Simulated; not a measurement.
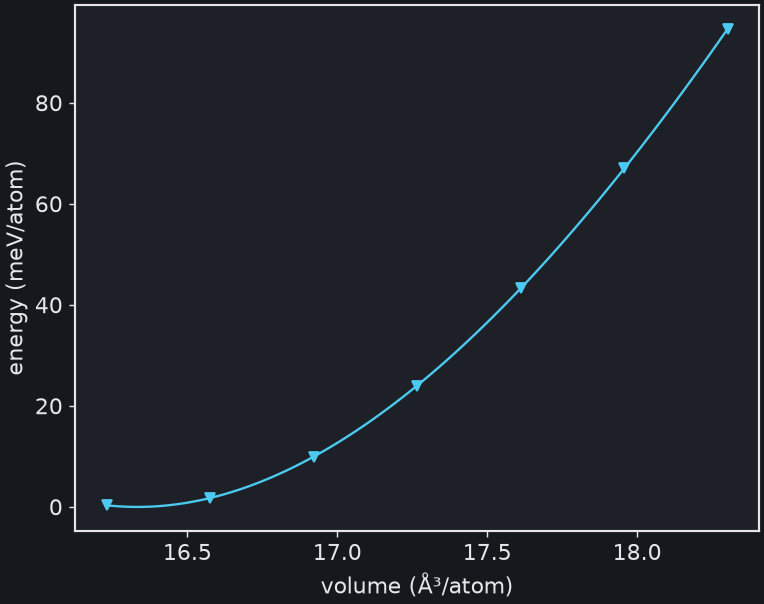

The plot gives the computed energy against volume for TePd₃, space group I4/mmm (No. 139).

The given structure:
```
Te Pd
1.0
    -2.29868    2.29868    3.26770
     2.29868   -2.29868    3.26770
     2.29868    2.29868   -3.26770
Te Pd
1 3
Direct
  0.00000 0.00000 0.00000
  0.50000 0.50000 0.00000
  0.25000 0.75000 0.50000
  0.75000 0.25000 0.50000
```

Computed with an electronic-structure code: all-electron LAPW DFT, no spin polarisation; energies at scaled volumes of the given cell, shape and fractions fixed, counted from the fit's minimum, third-order Birch-Murnaghan fit. Level: PBEsol.

```tsv
setting	value
k mesh	8×8×8
occupations	Fermi–Dirac
smearing width	0.05 eV
potentials	all electron LAPW, scalar relativistic
program settings	basis error eV/atom 0.001
```

From this curve and the settings, what does the calculation give for the pressure at the same points?

The pressure falls from 1.04 GPa at volume 16.23 Å³/atom to −13.66 GPa at 18.30 Å³/atom, and changes sign near 16.34 Å³/atom.

```json
{"volume (Å³/atom)": "16.23", "pressure (GPa)": "1.04"}
{"volume (Å³/atom)": "16.58", "pressure (GPa)": "-2.30"}
{"volume (Å³/atom)": "16.92", "pressure (GPa)": "-5.23"}
{"volume (Å³/atom)": "17.27", "pressure (GPa)": "-7.79"}
{"volume (Å³/atom)": "17.61", "pressure (GPa)": "-10.02"}
{"volume (Å³/atom)": "17.96", "pressure (GPa)": "-11.97"}
{"volume (Å³/atom)": "18.30", "pressure (GPa)": "-13.66"}
```

Caveats: shape and atomic fractions are frozen while scaling, which makes layered, chain and framework solids too stiff.

Run time: the PBEsol equation of state behind this (4 atoms in its input) took 4.9 min of wall time on 2 threads of Intel Xeon Platinum 8259CL (Skylake/Cascade Lake). The host was shared, so the time is rough. The program was a development build.
